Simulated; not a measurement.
# HfSiO₄: crystal structure

HfSiO₄ in the tetragonal space group I4₁/amd, a = 6.582 Å and c = 5.972 Å. This is the relaxed structure, by r²SCAN.

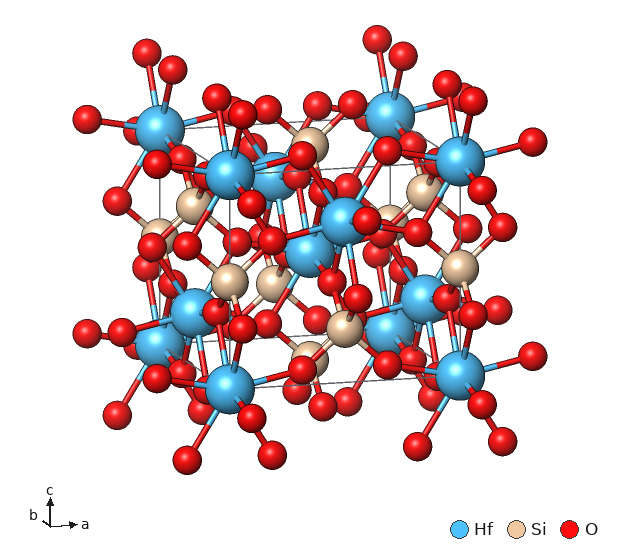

Thin lines mark the conventional cell. Atoms beyond the cell are drawn where they complete the neighbours of those inside.

## Questions

1. How many O atoms surround each Hf, and how far away?
2. By how many O atoms is Si surrounded, and in which shape?
3. And seen from O: to which atoms is it bound?

## Answers

1. Eight O, four at 2.12 Å and four at 2.26 Å.
2. Four O, at the corners of a distorted tetrahedron, 1.62 Å away.
3. To two Hf and one Si.

The run (cell relaxation, r2SCAN, HfSiO4, 12 atoms, k-mesh 6×6×6, cutoff 500 eV) took 2.6 min on 1 thread of Arm Neoverse V1, shared host.
